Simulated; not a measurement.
# SiO₂: infrared lines

SiO₂ in the tetragonal space group P4₂/mnm; a = 4.236 Å and c = 2.690 Å. Zone-centre modes computed with PBE by linear response (a plane-wave cutoff of 420 eV and 6 × 6 × 8 k-points), at the computed lattice constants. Each line is drawn with a width of 10 cm⁻¹, chosen for the plot; the lines are those of transverse modes, and the longitudinal ones of polar modes lie higher.

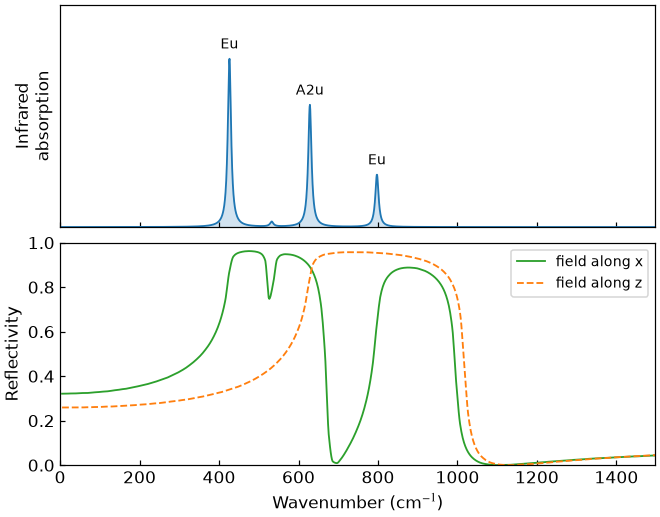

**At which wavenumber is the strongest infrared line?** 426.2 cm⁻¹.

**How many lines does the infrared spectrum show, counting those above 3 % of the strongest?** Three, although there are 15 optical modes at the zone centre.

```
frequency (cm⁻¹)  modes  symmetry  infrared (strongest = 100)
           221.6      1       B1g                           0
           369.4      1       B1u                           0
           426.2      2        Eu                         100
           532.6      2        Eu                         2.9
           558.2      2        Eg                           0
           571.6      1       A2g                           0
           628.6      1       A2u                          73
           718.9      1       A1g                           0
           722.8      1       B1u                           0
           797.4      2        Eu                          31
           905.1      1       B2g                           0
```

With the field along x more than 80 % of the light is reflected from about 420 to 525 cm⁻¹, from about 535 to 650 cm⁻¹ and from about 815 to 960 cm⁻¹: reststrahlen bands. The reflectivity treats each mode as an oscillator whose damping is assumed to be 2 % of its frequency.

Measured cost: 22 s on 8 threads of Arm Neoverse V1, shared host (DFPT phonons, PBE, SiO2, 6 atoms, k-mesh 6×6×8, cutoff 420 eV).
